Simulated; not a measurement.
**PH3+ (doublet): correlated methods under varied settings at a displaced geometry (v2)**

Aim: run PH3+ (doublet) at one geometry under a spread of methods and options, and see what each costs and gives.

Program: an electronic-structure code, Gaussian basis. Level of theory: the settings change from run to run. These are calculated values, not measurements.

15 further runs of the same task are left out: 7 that didn't finish, 8 set aside as unsound or not needed.

### 1 The geometry

The geometry is a PBE0/def2-TZVP stationary point (not a proven minimum) with its atoms shifted at random (size 0.100 Å).

4 atoms, charge 1, spin multiplicity 2.

Atoms are counted from 1 here; the program's logs count them from 0.

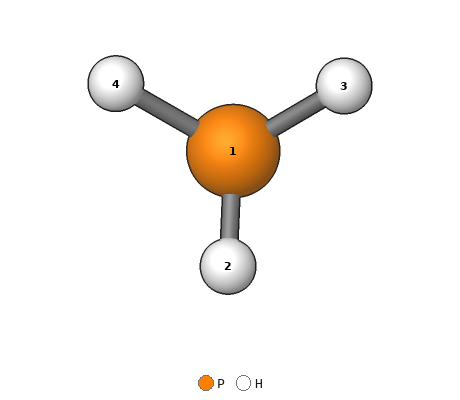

The geometry (phosphorus orange, hydrogen white); atoms are numbered from 1 in the order of the file.

### 2 HF/aug-cc-pVDZ

in.yaml reads:

```yaml
crystal:
  periodic: [false, false, false]
  atoms:
    - {symbol: P, position_ang: [0.007737, 0.002772, -0.034027]}
    - {symbol: H, position_ang: [1.196835, 0.025696, 0.351182]}
    - {symbol: H, position_ang: [-0.771005, 1.145552, 0.336505]}
    - {symbol: H, position_ang: [-0.663573, -1.256420, 0.357964]}
basis:
  gaussian: {orbitals: aug-cc-pVDZ}
total_charge: 1
magnetization: {spin_polarized: true, initial_magnetization: 1}
hamiltonian: {xc: hf}
output: {forces: true, orbitals: {seedname: orbitals}}
```

Launch:

```sh
$ dft run in.yaml --threads 1 --pin off --events-out ev --progress --plain --max-ram 2393MiB
```

Output:

```text
Functional definition: HF
  name "HF"
  cite "Fock, Z. Phys. 61, 126 (1930) doi:10.1007/BF01340294"
  parent pbe
  exchange = exact_x
  correlation = 0
530 factors; integrals over basis functions are off by at most 9.3e-4 eV
mean field evaluation 1: about -9309.3702 eV, gradient 8.2e0 eV
mean field evaluation 2: about -9309.3699 eV, gradient 8.2e0 eV
mean field evaluation 4: about -9310.1022 eV, gradient 7.8e-1 eV
mean field evaluation 8: about -9310.1147 eV, gradient 1.5e-3 eV
mean field -9310.11467760 eV, -342.1404037794 hartree, gradient 1.2e-5 eV, S^2 0.757044; 0 other end points of the search recorded, 0 dependent functions left out
the calculation of the forces begins
reference -9310.11467760 eV, -342.1404037794 hartree; 9, 8 occupied and 45, 46 virtual orbitals, 530 factors
Total energy: -9310.11467760 eV, -342.1404037794 hartree
Atom 0 at     0.007737     0.002772    -0.034027 Å, force    -6.404436    -1.144725    -0.976589 eV/Å
Atom 1 at     1.196835     0.025696     0.351182 Å, force     5.146022     0.251581     1.666405 eV/Å
Atom 2 at    -0.771005     1.145552     0.336505 Å, force     0.508955    -0.524060    -0.186742 eV/Å
Atom 3 at    -0.663573    -1.256420     0.357964 Å, force     0.749459     1.417204    -0.503074 eV/Å
Dipole moment:    -0.026065    -0.000958     0.069999 e Å
```

It took 0.69 s on 1 thread of Arm Neoverse N1, shared host.

From the report: ⟨S²⟩ of the determinant 0.757 (pure doublet: 0.75).

### 3 CCSDT(Q) on ROHF/6-31G

Edit in.yaml of step 2 so:

```diff
@@ -8,6 +8,5 @@
 basis:
-  gaussian: {orbitals: aug-cc-pVDZ}
+  gaussian: {orbitals: 6-31G}
 total_charge: 1
-magnetization: {spin_polarized: true, initial_magnetization: 1}
-hamiltonian: {xc: hf}
-output: {forces: true, orbitals: {seedname: orbitals}}
+magnetization: {spin_polarized: false, initial_magnetization: 1}
+correlation: {method: ccsdt_q, electrons: valence}
```

Same command.

Output:

```text
Functional definition: HF
  name "HF"
  cite "Fock, Z. Phys. 61, 126 (1930) doi:10.1007/BF01340294"
  parent pbe
  exchange = exact_x
  correlation = 0
389 factors; integrals over basis functions are off by at most 5.8e-8 eV
mean field evaluation 1: about -9307.7240 eV, gradient 7.9e0 eV
mean field evaluation 2: about -9307.7254 eV, gradient 7.9e0 eV
mean field evaluation 4: about -9308.0289 eV, gradient 2.6e-1 eV
mean field evaluation 8: about -9308.0293 eV, gradient 5.9e-7 eV
mean field -9308.02933651 eV, -342.0637689077 hartree, gradient 2.8e-6 eV, S^2 0.750000; 0 other end points of the search recorded, 0 dependent functions left out
mean field evaluation 16: about -9307.7279 eV, gradient 6.0e0 eV
5 core orbitals not correlated: weight in the atoms' cores, before any rotation towards them, 1.000 or more for the frozen orbitals, at most 0.000 for the correlated occupied ones
reference -9308.02933651 eV, -342.0637689077 hartree; 4, 3 occupied and 10, 11 virtual orbitals, 389 factors
second order -1.39726777 eV of doubles, -0.01675851 eV of singles
cycle   1  -1.77563558 eV  change   -3.6e-1 eV  update   4.9e-2
cycle   2  -1.97363801 eV  change   -2.0e-1 eV  update   2.1e-2
cycle   3  -1.98586224 eV  change   -1.2e-2 eV  update   5.5e-3
cycle   4  -1.98863527 eV  change   -2.8e-3 eV  update   2.2e-3
cycle   5  -1.98830797 eV  change    3.3e-4 eV  update   7.8e-4
cycle   6  -1.98846230 eV  change   -1.5e-4 eV  update   2.9e-4
cycle   7  -1.98856404 eV  change   -1.0e-4 eV  update   7.2e-5
cycle   8  -1.98853764 eV  change    2.6e-5 eV  update   2.6e-5
cycle   9  -1.98853765 eV  change   -1.0e-8 eV  update   9.6e-6
cycle  10  -1.98854085 eV  change   -3.2e-6 eV  update   3.6e-6
cycle  11  -1.98854124 eV  change   -3.9e-7 eV  update   1.3e-6
cycle  12  -1.98854017 eV  change    1.1e-6 eV  update   4.4e-7
cycle  13  -1.98853986 eV  change    3.1e-7 eV  update   1.7e-7
perturbative correction -0.00053890 eV, -0.0000198043 hartree
Total energy: -9310.01841527 eV, -342.1368662041 hartree
```

It took 0.93 s on 1 thread of Arm Neoverse N1, shared host.

From the report: correlation -1.9891 eV; T1 0.013; largest double amplitude 0.07.

### 4 CCSD(T)/6-31G

Edit in.yaml of step 3 so:

```diff
@@ -11,2 +11,3 @@
 magnetization: {spin_polarized: false, initial_magnetization: 1}
-correlation: {method: ccsdt_q, electrons: valence}
+hamiltonian: {xc: {name: PBE}}
+correlation: {method: ccsd_t, electrons: outside_noble_gas}
```

Same command.

Output:

```text
Functional definition: PBE
  name "PBE"
  cite "Perdew, Burke & Ernzerhof, Phys. Rev. Lett. 77, 3865 (1996) doi:10.1103/PhysRevLett.77.3865"
  parent pbe
  parameter kappa = 0.804
  parameter beta = 0.06672455060314922
  exchange = pbe_x(kappa = kappa, mu = beta*pi^2/3)
  correlation = pbe_c(beta = beta)
236 factors; integrals over basis functions are off by at most 2.5e-4 eV
mean field evaluation 1: about -9320.2345 eV, gradient 1.4e1 eV
mean field evaluation 2: about -9320.2241 eV, gradient 1.4e1 eV
mean field evaluation 4: about -9321.0825 eV, gradient 8.6e-1 eV
mean field evaluation 8: about -9321.0856 eV, gradient 3.0e-3 eV
mean field -9321.08558619 eV, -342.5435772337 hartree, gradient 7.3e-6 eV, S^2 0.750000; 0 other end points of the search recorded, 0 dependent functions left out
mean field evaluation 16: about -9308.0337 eV, gradient 1.4e0 eV
5 core orbitals not correlated: weight in the atoms' cores, before any rotation towards them, 1.000 or more for the frozen orbitals, at most 0.000 for the correlated occupied ones
reference -9307.87693035 eV, -342.0581680846 hartree; 4, 3 occupied and 10, 11 virtual orbitals, 236 factors
second order -1.41792747 eV of doubles, -0.09034188 eV of singles
cycle   1  -1.86866408 eV  change   -3.6e-1 eV  update   4.8e-2
cycle   2  -2.03910137 eV  change   -1.7e-1 eV  update   1.9e-2
cycle   3  -2.05019206 eV  change   -1.1e-2 eV  update   5.5e-3
cycle   4  -2.05302071 eV  change   -2.8e-3 eV  update   2.1e-3
cycle   5  -2.05281812 eV  change    2.0e-4 eV  update   6.4e-4
cycle   6  -2.05288561 eV  change   -6.7e-5 eV  update   2.5e-4
cycle   7  -2.05300460 eV  change   -1.2e-4 eV  update   6.2e-5
cycle   8  -2.05296958 eV  change    3.5e-5 eV  update   1.7e-5
cycle   9  -2.05297811 eV  change   -8.5e-6 eV  update   6.1e-6
perturbative correction -0.01648015 eV, -0.0006056344 hartree
Total energy: -9309.94638860 eV, -342.1342192729 hartree
```

Run time: 0.79 s. Hardware: 1 thread of Arm Neoverse N1, shared host.

From the report: correlation -2.0695 eV; T1 0.020; largest double amplitude 0.07. The orbitals are Kohn-Sham ones, so correlation energy and T1 don't compare with those on Hartree-Fock orbitals.

### 5 HF/cc-pVDZ

Edit in.yaml of step 4 so:

```diff
@@ -8,6 +8,7 @@
 basis:
-  gaussian: {orbitals: 6-31G}
+  gaussian: {orbitals: cc-pVDZ}
 total_charge: 1
 magnetization: {spin_polarized: false, initial_magnetization: 1}
-hamiltonian: {xc: {name: PBE}}
-correlation: {method: ccsd_t, electrons: outside_noble_gas}
+hamiltonian: {xc: hf}
+scf: {lower_state_search: off}
+output: {forces: true, orbitals: {seedname: orbitals}}
```

Launched as before.

Output:

```text
Functional definition: HF
  name "HF"
  cite "Fock, Z. Phys. 61, 126 (1930) doi:10.1007/BF01340294"
  parent pbe
  exchange = exact_x
  correlation = 0
these checks for a lower state are left out or cut short: stability, starts, cluster_reference, orbital_swaps, neighbouring_geometries, increment
321 factors; integrals over basis functions are off by at most 1.2e-3 eV
mean field evaluation 1: about -9309.4078 eV, gradient 9.5e0 eV
mean field evaluation 2: about -9309.4316 eV, gradient 9.5e0 eV
mean field evaluation 4: about -9309.9973 eV, gradient 5.9e-1 eV
mean field evaluation 8: about -9310.0019 eV, gradient 1.9e-2 eV
mean field -9310.00193766 eV, -342.1362606631 hartree, gradient 3.1e-6 eV, S^2 0.750000; 0 other end points of the search recorded, 0 dependent functions left out
the calculation of the forces begins
reference -9310.00193766 eV, -342.1362606631 hartree; 9, 8 occupied and 24, 25 virtual orbitals, 321 factors
Total energy: -9310.00193766 eV, -342.1362606631 hartree
Atom 0 at     0.007737     0.002772    -0.034027 Å, force    -6.428652    -1.149703    -1.018582 eV/Å
Atom 1 at     1.196835     0.025696     0.351182 Å, force     5.119717     0.250975     1.687147 eV/Å
Atom 2 at    -0.771005     1.145552     0.336505 Å, force     0.535520    -0.561829    -0.174648 eV/Å
Atom 3 at    -0.663573    -1.256420     0.357964 Å, force     0.773416     1.460558    -0.493917 eV/Å
Dipole moment:    -0.027209    -0.001041     0.067939 e Å
Checks for a lower state left out: stability, starts, cluster_reference, orbital_swaps, neighbouring_geometries, increment
```

Wall time 0.3 s (1 thread of Arm Neoverse N1, shared host).

### 6 CCSDT(Q) on UHF/6-31G

Edit in.yaml of step 5 so:

```diff
@@ -8,7 +8,6 @@
 basis:
-  gaussian: {orbitals: cc-pVDZ}
+  gaussian: {orbitals: 6-31G}
 total_charge: 1
-magnetization: {spin_polarized: false, initial_magnetization: 1}
-hamiltonian: {xc: hf}
+magnetization: {spin_polarized: true, initial_magnetization: 1}
+correlation: {method: ccsdt_q, electrons: outside_noble_gas}
 scf: {lower_state_search: off}
-output: {forces: true, orbitals: {seedname: orbitals}}
```

Same command.

Output:

```text
Functional definition: HF
  name "HF"
  cite "Fock, Z. Phys. 61, 126 (1930) doi:10.1007/BF01340294"
  parent pbe
  exchange = exact_x
  correlation = 0
these checks for a lower state are left out or cut short: stability, starts, cluster_reference, orbital_swaps, neighbouring_geometries, increment
389 factors; integrals over basis functions are off by at most 5.8e-8 eV
mean field evaluation 1: about -9307.7279 eV, gradient 6.0e0 eV
mean field evaluation 2: about -9307.7298 eV, gradient 6.0e0 eV
mean field evaluation 4: about -9308.0594 eV, gradient 5.3e-1 eV
mean field evaluation 8: about -9308.0672 eV, gradient 4.7e-3 eV
mean field -9308.06715353 eV, -342.0651586578 hartree, gradient 8.3e-7 eV, S^2 0.757773; 0 other end points of the search recorded, 0 dependent functions left out
5 core orbitals not correlated: weight in the atoms' cores, before any rotation towards them, 1.000 or more for the frozen orbitals, at most 0.000 for the correlated occupied ones
reference -9308.06715353 eV, -342.0651586578 hartree; 4, 3 occupied and 10, 11 virtual orbitals, 389 factors
second order -1.38866006 eV of doubles, -0.00000000 eV of singles
cycle   1  -1.74181288 eV  change   -3.5e-1 eV  update   4.8e-2
cycle   2  -1.93390852 eV  change   -1.9e-1 eV  update   2.1e-2
cycle   3  -1.94755713 eV  change   -1.4e-2 eV  update   5.8e-3
cycle   4  -1.95106327 eV  change   -3.5e-3 eV  update   2.4e-3
cycle   5  -1.95071104 eV  change    3.5e-4 eV  update   7.7e-4
cycle   6  -1.95077591 eV  change   -6.5e-5 eV  update   2.8e-4
cycle   7  -1.95085755 eV  change   -8.2e-5 eV  update   7.6e-5
cycle   8  -1.95082662 eV  change    3.1e-5 eV  update   2.9e-5
cycle   9  -1.95082795 eV  change   -1.3e-6 eV  update   1.1e-5
cycle  10  -1.95083158 eV  change   -3.6e-6 eV  update   4.0e-6
cycle  11  -1.95083189 eV  change   -3.1e-7 eV  update   1.5e-6
cycle  12  -1.95083083 eV  change    1.1e-6 eV  update   5.0e-7
cycle  13  -1.95083062 eV  change    2.1e-7 eV  update   2.0e-7
perturbative correction -0.00055633 eV, -0.0000204446 hartree
Total energy: -9310.01854048 eV, -342.1368708055 hartree
Checks for a lower state left out: stability, starts, cluster_reference, orbital_swaps, neighbouring_geometries, increment
```

Run time: 0.85 s. Hardware: 1 thread of Arm Neoverse N1, shared host.

From the report: ⟨S²⟩ of the determinant 0.758 (pure doublet: 0.75); correlation -1.9514 eV; T1 0.006; largest double amplitude 0.07.

(Continued in part 2 of 2.)
